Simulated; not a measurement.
# How the atoms sit in ScI₃

ScI₃ (space group P6₃/mmc, No. 194), a = 10.951 Å and c = 3.811 Å. This is the relaxed structure, by r²SCAN.

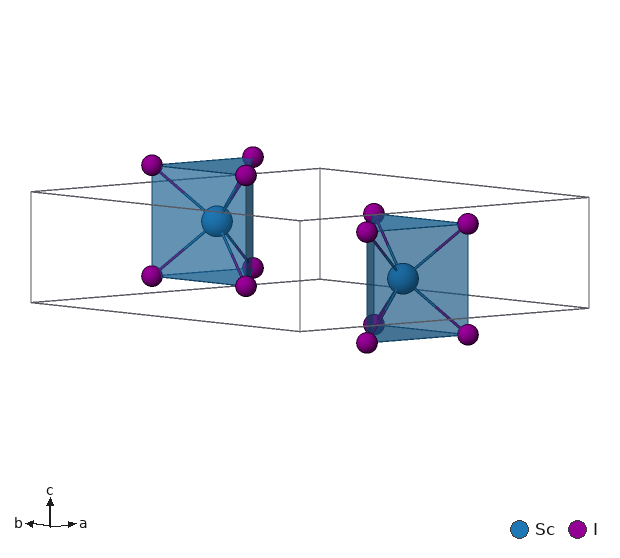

The Sc atoms sit inside the shaded polyhedra. Thin lines mark the conventional cell. Atoms beyond the cell are drawn where they complete the neighbours of those inside.

Each Sc has six I neighbours, 2.92 Å away, at the corners of a trigonal prism. The ScI₆ trigonal prisms share faces with one another. Each I is bound to two Sc. The bonds drawn link the atoms into chains.

The conventional cell holds 2 formula units in 395.9 Å³, which makes a density of 3.57 g/cm³. The run says nothing on whether this crystal structure is the stable one.

Cost of the run (cell relaxation, r2SCAN, ScI3, 8 atoms, k-mesh 3×3×7, cutoff 500 eV): 70 s of wall time on 1 thread of AMD EPYC 9R45 (Zen 5), shared host.
